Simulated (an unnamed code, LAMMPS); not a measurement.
**Liquid Al9Ni at 1795 K (100 atoms): cost and accuracy of settings**

One fixed geometry of liquid Al9Ni at 1795 K (100 atoms) is solved on a ladder of settings. A setting counts as converged where the r.m.s. difference of forces stays under 1 % of the r.m.s. force.

Calculated with the unnamed code; Kohn-Sham DFT, PBE, PAW (set soft_2), plane waves.

**Experiments to compare with.** The Ni self-diffusion coefficient in an Al90Ni10 melt at 1795 K was obtained from quasielastic neutron scattering at small wave numbers (“The Influence of Chemical Short Range Order on Atomic Diffusion in Al-Ni Melts”, 2005, arxiv:cond-mat/0505287): self-diffusion coefficient of Ni 0.0001005 cm²/s at 1795 K.

### Step 1. The starting structure

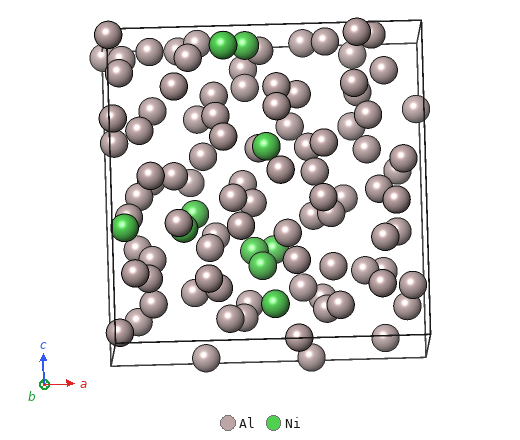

The starting structure, seen slightly off an axis (aluminium light grey, nickel green). Some periodic images of atoms are drawn too.

The cell holds 100 atoms: 90 Al and 10 Ni. Its edges and angles: a = 12.363 Å, b = 12.363 Å, c = 12.363 Å, α = 90.0°, β = 90.0°, γ = 90.0°. 100 atoms (90 Al, 10 Ni) placed at random at 2.65 g/cm³, melted at 2295 K for 20 ps at fixed volume with the EAM Ni-Al-H potential (Angelo, Moody and Baskes, Modell. Simul. Mater. Sci. Eng. 3, 289 (1995)). Snapshot at the end of a hold of 20 ps at 1795 K and fixed volume.

What the set-up can't give: The network of bonds at the start is that of the classical potential that made the cell, and needn't be the one that DFT or experiment would give.

### Step 2. Making the structure

A classical potential makes the cell.

This step: classical MD, EAM Ni-Al-H potential (Angelo, Moody and Baskes, Modell. Simul. Mater. Sci. Eng. 3, 289 (1995)) (LAMMPS 22 Jul 2025 - Update 4).

The input, in.lmp:

```
# melt-quench of Al90Ni10
units metal
atom_style atomic
boundary p p p
region box block 0 12.3626 0 12.3626 0 12.3626
create_box 2 box
mass 1 26.9815   # Al
mass 2 58.6934   # Ni
create_atoms 1 random 90 285312 NULL overlap 1.92 maxtry 2000
create_atoms 2 random 10 285319 NULL overlap 1.92 maxtry 2000
pair_style eam/alloy
pair_coeff * * NiAlH_jea.eam.alloy Al Ni
neigh_modify delay 0 every 1 check yes
thermo_style custom step time temp pe press density
thermo_modify norm yes
timestep 0.002
thermo 100
min_style cg
minimize 1e-4 1e-4 200 2000
reset_timestep 0
velocity all create 2295 285313 mom yes dist gaussian
fix lim all nve/limit 0.05
fix lan all langevin 2295 2295 0.2 285314 zero yes
thermo 500
run 1000 post no
unfix lim
unfix lan
thermo 1666
fix md all nvt temp 2295 2295 0.2
run 10000 post no
unfix md
thermo 1666
fix md all nvt temp 2295 1795 0.2
run 5000 post no
unfix md
compute msd all msd com yes
thermo 2500
fix md all nvt temp 1795 1795 0.2
run 10000 post no
print "== T1795: mean square displacement over the hold $(c_msd[4]:%.2f) A^2"
unfix md
uncompute msd
write_dump all custom T1795.dump id type xs ys zs modify sort id
```

On the command line:

```bash
$ lmp -in in.lmp -log none -nocite
```

Numbers of over 12 decimals in the logs are rounded to 6 here.

The log of the run:

```text
LAMMPS (22 Jul 2025 - Update 4)
Created orthogonal box = (0 0 0) to (12.3626 12.3626 12.3626)
Created 90 atoms
Created 10 atoms
   Step          Time           Temp          PotEng         Press         Density
         0   0              0             -2.4985564      183316.73      2.6501842
        60   0.12           0             -3.4771462     -53771.748      2.6501842
Minimization stats:
  Stopping criterion = energy tolerance
  Energy initial, next-to-last, final =
     -2.49855636079553  -3.47681428017919  -3.47714617451564
  Force two-norm initial, final = 52.543801 0.48059503
[... 16 lines left out ...]
   Step          Time           Temp          PotEng         Press         Density
[... 5 lines left out ...]
   Step          Time           Temp          PotEng         Press         Density
[... 2 lines left out ...]
     20000   40             1959.4307     -3.288467       12238.144      2.6501842
     22500   45             1826.5508     -3.2704403      14701.419      2.6501842
     25000   50             1674.2254     -3.2889142      9646.1852      2.6501842
     26000   52             1497.1175     -3.3034191      8285.6378      2.6501842
== T1795: mean square displacement over the hold 250.72 A^2
```

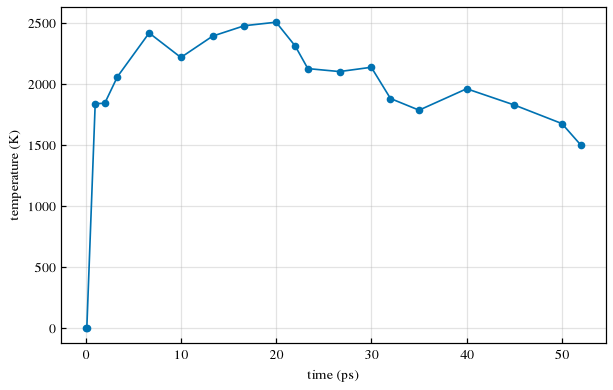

Temperature against time.

### Step 3. Plane-wave single point

This run is the reference for what follows, at a cutoff of 420 eV.

The input, input.yaml:

```yaml
crystal:
  lattice:
    - [12.3626, 0.0, 0.0]
    - [0.0, 12.3626, 0.0]
    - [0.0, 0.0, 12.3626]
  atoms:
    - { symbol: Al, position: [0.2991, 0.77586, 0.00061] }
    - { symbol: Al, position: [0.13204, 0.4629, 0.15408] }
    - { symbol: Al, position: [0.04098, 0.31026, 0.88083] }
    - { symbol: Al, position: [0.9343, 0.24657, 0.58013] }
    - { symbol: Al, position: [0.39158, 0.314, 0.47487] }
    - { symbol: Al, position: [0.78343, 0.15553, 0.81785] }
    - { symbol: Al, position: [0.20781, 0.42186, 0.55629] }
    - { symbol: Al, position: [0.8843, 0.50494, 0.88094] }
    - { symbol: Al, position: [0.06928, 0.01522, 0.22127] }
    - { symbol: Al, position: [0.98902, 0.85796, 0.78019] }
    - { symbol: Al, position: [0.85747, 0.41757, 0.49814] }
    - { symbol: Al, position: [0.67462, 0.11035, 0.45405] }
    - { symbol: Al, position: [0.58636, 0.83982, 0.73452] }
    - { symbol: Al, position: [0.63452, 0.85259, 0.99918] }
    - { symbol: Al, position: [0.14131, 0.79821, 0.5685] }
    - { symbol: Al, position: [0.3167, 0.48399, 0.33006] }
    - { symbol: Al, position: [0.34308, 0.32544, 0.73744] }
    - { symbol: Al, position: [0.09259, 0.80509, 0.35382] }
    - { symbol: Al, position: [0.58527, 0.15727, 0.26021] }
    - { symbol: Al, position: [0.05996, 0.36497, 0.42452] }
    - { symbol: Al, position: [0.0176, 0.17513, 0.04552] }
    - { symbol: Al, position: [0.21255, 0.04109, 0.37967] }
    - { symbol: Al, position: [0.60525, 0.45404, 0.80859] }
    - { symbol: Al, position: [0.45699, 0.55487, 0.47472] }
    - { symbol: Al, position: [0.79414, 0.00052, 0.96888] }
    - { symbol: Al, position: [0.84525, 0.29344, 0.98017] }
    - { symbol: Al, position: [0.69992, 0.47587, 0.97528] }
    - { symbol: Al, position: [0.86948, 0.24183, 0.33184] }
    - { symbol: Al, position: [0.29368, 0.85725, 0.76618] }
    - { symbol: Al, position: [0.58592, 0.16783, 0.01351] }
    - { symbol: Al, position: [0.63957, 0.65081, 0.65457] }
    - { symbol: Al, position: [0.8022, 0.7292, 0.82979] }
    - { symbol: Al, position: [0.784, 0.95026, 0.73773] }
    - { symbol: Al, position: [0.37422, 0.46727, 0.10151] }
    - { symbol: Al, position: [0.14936, 0.65635, 0.78162] }
    - { symbol: Al, position: [0.82468, 0.60759, 0.63865] }
    - { symbol: Al, position: [0.13473, 0.611, 0.30548] }
    - { symbol: Al, position: [0.30332, 0.06003, 0.20148] }
    - { symbol: Al, position: [0.70565, 0.44575, 0.25794] }
    - { symbol: Al, position: [0.4452, 0.90265, 0.17789] }
    - { symbol: Al, position: [0.01362, 0.10462, 0.72232] }
    - { symbol: Al, position: [0.14302, 0.50057, 0.95935] }
    - { symbol: Al, position: [0.9145, 0.59467, 0.37358] }
    - { symbol: Al, position: [0.30483, 0.61271, 0.62968] }
    - { symbol: Al, position: [0.33763, 0.28906, 0.18723] }
    - { symbol: Al, position: [0.20993, 0.08167, 0.81714] }
    - { symbol: Al, position: [0.90517, 0.03015, 0.43403] }
    - { symbol: Al, position: [0.53776, 0.22826, 0.81916] }
    - { symbol: Al, position: [0.12917, 0.14077, 0.53917] }
    - { symbol: Al, position: [0.10067, 0.33351, 0.69749] }
    - { symbol: Al, position: [0.09828, 0.60682, 0.50692] }
    - { symbol: Al, position: [0.34309, 0.53468, 0.81682] }
    - { symbol: Al, position: [0.44437, 0.90836, 0.92496] }
    - { symbol: Al, position: [0.36234, 0.1049, 0.65511] }
    - { symbol: Al, position: [0.05628, 0.67804, 0.94916] }
    - { symbol: Al, position: [0.87167, 0.89831, 0.27063] }
    - { symbol: Al, position: [0.3424, 0.86109, 0.39299] }
    - { symbol: Al, position: [0.68261, 0.2005, 0.63428] }
    - { symbol: Al, position: [0.56209, 0.34308, 0.36049] }
    - { symbol: Al, position: [0.43111, 0.77282, 0.55048] }
    - { symbol: Al, position: [0.87064, 0.82633, 0.05267] }
    - { symbol: Al, position: [0.53978, 0.00676, 0.53778] }
    - { symbol: Al, position: [0.11569, 0.25711, 0.2208] }
    - { symbol: Al, position: [0.6843, 0.60923, 0.13527] }
    - { symbol: Al, position: [0.47944, 0.45317, 0.64032] }
    - { symbol: Al, position: [0.72281, 0.31633, 0.12494] }
    - { symbol: Al, position: [0.00503, 0.99829, 0.981] }
    - { symbol: Al, position: [0.422, 0.66546, 0.11822] }
    - { symbol: Al, position: [0.08807, 0.78801, 0.12233] }
    - { symbol: Al, position: [0.49159, 0.54117, 0.95659] }
    - { symbol: Al, position: [0.26895, 0.98554, 0.57432] }
    - { symbol: Al, position: [0.82831, 0.37916, 0.73186] }
    - { symbol: Al, position: [0.53333, 0.02462, 0.74115] }
    - { symbol: Al, position: [0.24074, 0.97538, 0.99278] }
    - { symbol: Al, position: [0.81042, 0.7106, 0.26156] }
    - { symbol: Al, position: [0.6131, 0.75977, 0.21549] }
    - { symbol: Al, position: [0.93873, 0.58291, 0.13446] }
    - { symbol: Al, position: [0.26899, 0.74109, 0.20629] }
    [... 16 atom lines left out ...]
    - { symbol: Ni, position: [0.27469, 0.67672, 0.45182], spin: 0.6 }
    - { symbol: Ni, position: [0.37006, 0.09855, 0.94556], spin: 0.6 }
    - { symbol: Ni, position: [0.51582, 0.29935, 0.13279], spin: 0.6 }
    - { symbol: Ni, position: [0.042, 0.15762, 0.37758], spin: 0.6 }
    - { symbol: Ni, position: [0.44319, 0.33668, 0.95968], spin: 0.6 }
    - { symbol: Ni, position: [0.48347, 0.55594, 0.27367], spin: 0.6 }
magnetization:
  spin_polarized: true
kpoints:
  mp_grid: { grid: [2, 2, 2] }
hamiltonian:
  xc: pbe
scf:
  occupations: { method: methfessel_paxton, width: 0.15 }
  lower_state_search: "off"
output:
  forces: true
  stress: true
  populations: intrinsic
  dos:
    method: { smearing: { sigma: 0.08 } }
    de: 0.1
    projected: { site_lists: { Al: [Al], Ni: [Ni] } }
  eigenvalues: true
  write_density: true
  write_potential: true
  volumetric_format: npy
```

On the command line:

```bash
$ dft run input.yaml --threads 8 --pin off --max-ram 15872MiB --backend cpu --events-out ev --progress --plain --runs-dir out
```

The log of the run:

```text
Engine: dft, aarch64-unknown-linux-gnu
Pseudopotentials: kind: paw
Pseudopotential: Al, paw, valence charge 3, recommended cutoff 420 eV (normal), Al.paw
Pseudopotential: Ni, paw, valence charge 18, recommended cutoff 420 eV (normal), Ni.paw
Functional definition: PBE
  parameter kappa = 0.804
  parameter beta = 0.066725
  exchange = pbe_x(kappa = kappa, mu = beta*pi^2/3)
  correlation = pbe_c(beta = beta)
Crystal: 100 atoms, lattice volume = 1889.424 Å³
Basis set: ecut = 420 eV, 37073 PW (Γ), exchange–correlation on 180×180×180 points (8 copies of the dense FFT grid, shifted against one another)
Bands: 328, of which v1, the nominal top of the filled ones, is band 225 counted from 1 (224 counted from 0)
Symmetry: 1 space group operations
Space group: P1 (ITA 1), of the structure as read, at distance tolerance 1.2e-4 Å
Magnetic group: BNS 1.1 (UNI 1), of the structure as read, at distance tolerance 1.2e-4 Å
k-points: 8
Non-local potential: Al, projectors of the file, l = 0: 2, l = 1: 2, l = 2: 1
Non-local potential: Ni, projectors of the file, l = 0: 3, l = 1: 2, l = 2: 3, l = 3: 1
PAW form: soft (Blöchl's): semilocal exchange-correlation on the pseudo side does not see the compensation charge
PAW one-centre angular grid: Al, 110 points (default); XC on 64 Gauss nodes
PAW one-centre angular grid: Ni, 590 points (default); XC on 64 Gauss nodes
Initial density: superposition of atomic densities (chi_scale 0.1, normalization cell)
Starting moments: Σ|m| = 6 μB on 10 of 100 sites
Initial wavefunctions: pseudopotential atomic-orbital guess
Functional: x = pbe(κ = 0.804, μ = 0.219515), c = pbe(β = 0.066725)
SCF iter   1: F=—  HF=-106768.401594 eV  |F-HF|=—  |Δ(HF+E_count)|=         —  Δρ=5.96e-2 (↑2.75e-2 ↓5.96e-2)  dr2=2.36e2  dr2_m=5.07e0  M=0.628 μB ∫|m|=0.962 μB  β_m=0.30  ethr=3.10e-3  ⟨swp⟩=8.3  Hψ=27153  notcnv=0
preconditioner: auto → Kerker (q_TF=auto, 2.148 Å⁻¹)  [metal: Δε(μ)=0.009 eV  Ē_g=6.355 eV  σ=0.150 eV  W_gap=0.05  n_scr=304 (ndim 8)  ℏωp=16.4 eV  f_vac=0.000  D(μ)=45.05/eV (n_scr^D=256)]
spin=Collinear: Kerker preconditioning applied to the charge; magnetization (m = ρ↑ − ρ↓) channel mixes plain (no charge-response kernel on spin).
SCF iter   2: F=—  HF=-106755.162246 eV  |F-HF|=—  |Δ(HF+E_count)|=    1.32e1  S|Δr|=    0.00e0  Δρ=4.50e-2 (↑4.50e-2 ↓3.63e-2)  dr2=8.72e1  dr2_m=6.64e-1  M=2.249 μB ∫|m|=3.105 μB  β_m=0.30  ethr=3.10e-3  ⟨swp⟩=3.1  Hψ=10354  notcnv=0  defer=1219
SCF iter   3: F=—  HF=-106750.975219 eV  |F-HF|=—  |Δ(HF+E_count)|=    4.19e0  S|Δr|=    0.00e0  Δρ=3.33e-2 (↑1.56e-2 ↓3.33e-2)  dr2=8.48e1  dr2_m=1.84e0  M=0.582 μB ∫|m|=1.088 μB  β_m=0.30  ethr=3.10e-3  ⟨swp⟩=2.6  Hψ=10132  notcnv=0  defer=1196
SCF iter   4: F=—  HF=-106743.780042 eV  |F-HF|=—  |Δ(HF+E_count)|=    7.20e0  S|Δr|=    0.00e0  Δρ=2.59e-2 (↑2.46e-2 ↓2.59e-2)  dr2=4.31e1  dr2_m=4.45e-1  M=1.408 μB ∫|m|=2.046 μB  β_m=0.30  ethr=3.10e-3  ⟨swp⟩=4.2  Hψ=8461  notcnv=0  defer=1201
SCF iter   5: F=—  HF=-106743.138537 eV  |F-HF|=—  |Δ(HF+E_count)|=   6.42e-1  S|Δr|=    0.00e0  Δρ=2.28e-2 (↑2.28e-2 ↓1.88e-2)  dr2=3.37e1  dr2_m=2.36e-1  M=1.302 μB ∫|m|=1.902 μB  β_m=0.30  ethr=3.10e-3  ⟨swp⟩=2.6  Hψ=9869  notcnv=0  defer=1185
SCF iter   6: F=—  HF=-106742.108254 eV  |F-HF|=—  |Δ(HF+E_count)|=    1.03e0  S|Δr|=    0.00e0  Δρ=1.15e-2 (↑1.15e-2 ↓5.92e-3)  dr2=5.52e0  dr2_m=2.74e-1  M=0.895 μB ∫|m|=1.433 μB  β_m=0.30  ethr=3.10e-3  ⟨swp⟩=2.0  Hψ=4463  notcnv=0  defer=1185
SCF iter   7: F=—  HF=-106741.890088 eV  |F-HF|=—  |Δ(HF+E_count)|=   2.18e-1  S|Δr|=    0.00e0  Δρ=5.56e-3 (↑3.33e-3 ↓5.56e-3)  dr2=5.29e-1  dr2_m=2.59e-1  M=0.624 μB ∫|m|=1.099 μB  β_m=0.30  ethr=1.23e-3  ⟨swp⟩=2.1  Hψ=5934  notcnv=0  defer=1185
[...]
SCF iter  35: F=-106741.874774 eV  HF=-106741.874774 eV  |F-HF|=1.30e-9  |Δ(HF+E_count)|=  7.28e-10  S|Δr|=    0.00e0  Δρ=2.34e-7 (↑2.34e-7 ↓1.41e-7)  dr2=1.27e-9  dr2_m=4.76e-10  M=-0.000 μB ∫|m|=0.000 μB  β_m=0.39  ethr=3.35e-12  ⟨swp⟩=5.0  Hψ=21406  notcnv=0
SCF iter  36: F=-106741.874774 eV  HF=-106741.874774 eV  |F-HF|=1.07e-8  |Δ(HF+E_count)|=  3.93e-10  S|Δr|=    0.00e0  Δρ=4.30e-7 (↑3.93e-7 ↓4.30e-7)  dr2=1.10e-8  dr2_m=1.61e-10  M=-0.000 μB ∫|m|=0.000 μB  ethr=1.00e-12  ⟨swp⟩=4.2  Hψ=23667  notcnv=0
WARN: the starting moments were not kept: the SCF closed with an absolute magnetisation of 4.2e-5 μB, where they sum to 6 μB in size (10 sites). That is at most 0.1 of that sum. Measured as dr2_m measures the in/out step, that magnetisation stands 2.2e-10 eV from none, [...]
SCF 1 converged in 36 iterations: F = -106741.874774 eV  dr2 = 1.10e-8
[...]
this state was not tested for a lower state beside it, because cold or Methfessel-Paxton smearing, or corrected tetrahedra, fill the levels in a way that the test cannot read (fill_not_monotonic; see scf.lower_state_search)
SCF converged after 36 iterations
Magnetization: -0.0000 μB (225.0000 up, 225.0000 down)
Absolute magnetization: 0.0000 μB (∫|ρ↑−ρ↓|, with the PAW one-centre terms)
Spin contamination: 0.0000 ħ² per cell (⟨S²⟩ above its minimum at these occupations)
Per-site moments (μB) at R_I (Å): [(-3.1949982622555126e-9, 1.034154), (-1.7746786748954458e-8, 0.951009), (-2.1718124485860202e-8, 0.990381), (-1.561339304273437e-8, 1.043435), (-8.047816617064512e-8, [...]
Free energy (F): -106741.874774 eV
Harris-Foulkes:  -106741.874774 eV  (|F-HF|=1.07e-8)
Internal energy: -106741.868916 eV  (E = F + TS)
E sigma→0 (E₀):  -106741.873309 eV
Entropy (-TS):   -0.005858 eV (-0.059 meV/atom)
Fermi energy:    6.600458 eV
Step filling:    the computed levels leave a gap of 0.0022 eV = 0.0 smearing widths at the electron count; against every level under it full and every level over it empty, smearing changes F+E_penalty+E_count by -7.620 meV and its σ→0 estimate by -6.156 meV
--- Per-component energies (eV) ---
  E_band       = -4200.422658
  E_kinetic    = 4791.142584
  E_local      = -78684.723818  (includes V_loc(G=0)·N_el)
  E_nonlocal   = 7360.983222
  E_hartree    = 35803.993111
  E_xc         = -4359.496816
  E_vxc        = -3611.570572  (∫ρ·V_xc dr)
  E_paw        = -58404.744842  (= ΣΔE_a)
  E_vpaw       = -5664.255201  (= ΣTr[D̂ρ^β])
  E_aug_tail   = 0.004882  (compensation charges beyond the density's cutoff)
  E_ewald      = -13249.027238
  E_smearing   = -0.005858  (= −TS)
  E_closure    = -0.000000  (closes the sum)
  Σ components = -106741.874774   (vs F -106741.874774, Δ=0.00e0)
--- Forces (eV/Å), atoms counted from 1 ---
  atom   1  Al    -1.37847021    -0.34341436    -0.35268770
  atom   2  Al     2.93187949     0.41199917     0.43296810
  atom   3  Al    -0.28807666     0.02058810     1.15262471
  atom   4  Al    -0.18231365    -0.93601796    -0.43645801
  atom   5  Al    -0.69726401    -0.15042439     0.40437860
  atom   6  Al     0.00697707     0.21774496     0.02117295
  atom   7  Al     1.23150895     0.25683481    -0.54296600
  atom   8  Al     1.00695522     0.93273715     0.50099954
  atom   9  Al    -0.30428310    -0.04684188    -0.18572885
  atom  10  Al     0.49272461    -0.25465713     0.97432794
  atom  11  Al     0.14329427     0.55002095    -0.33159641
  atom  12  Al     1.81589214     0.77247615    -1.94636194
  atom  13  Al     0.49952714    -1.19582691    -0.01899276
  atom  14  Al     0.23894008    -0.55353524     0.14299111
[...]
atom  99  Ni    -0.43182277    -0.09040704    -0.73993801
  atom 100  Ni     0.94963003    -2.18935731    -0.82421715
  max |Σ_I F_I| component: 2.33e-5 eV/Å
--- Stress (GPa, compression-positive) ---
       -0.131071       0.222128       0.018751
        0.222128       2.045467       0.346209
        0.018751       0.346209       1.256965
  P = ⅓ Tr σ = 1.0571 GPa (10.571 kbar)
--- Band table (eV; the first three rows and the last of 16) ---
  k-point 0 ↑: bands = ["-96.7021", "-96.6582", "-96.6219", "-96.5253", [... 312 levels ...], "10.2954", "10.3068", "10.3537", "10.3684", "10.4017", "10.4603", "10.4641", "10.5235", "10.5320", "10.5336", "10.5870", "10.6298"]
[...]
--- intrinsic populations: 100 sites ---
  site symbol       q [e]    m [muB]
     0     Al      2.9725     0.0000
     1     Al      3.0170    -0.0000
     2     Al      3.0421    -0.0000
[...]
99     Ni     17.6662    -0.0000
  spilling = 0.000000 (of n_electrons = 450.000000)
```

It took 17 min on 8 threads of Arm Neoverse N1, shared host; peak memory 12 GiB; 2.1 h of CPU time.

The program notes that starting moments were not kept, it cut back its work space to fit the memory limit and the stability of the SCF solution was not settled.

The run gave:

```
free energy                             : -106741.8748 eV
free energy per atom                    : -1067.4187 eV/atom
SCF cycles                              : 36
pressure                                : 1.057 GPa
r.m.s. force component                  : 1.008 eV/Å
longest force                           : 5.2 eV/Å
Fermi energy                            : 6.6 eV
levels partly filled by over 2 per cent : 92
```

The r.m.s. force component of 1.0 eV/Å and the pressure of 1.1 GPa set the scale for the differences below.

[end of part 1 of 3]

[Logs are printed without paths, hosts, clocks, repeated set-up lines and the standing remarks that a program may print on its own settings, such as how far it seeks lower states.]

[Hosts, paths, dates, database ids (printed as entryN), source tags and the programs' standing remarks are cut or masked in the printed files.]
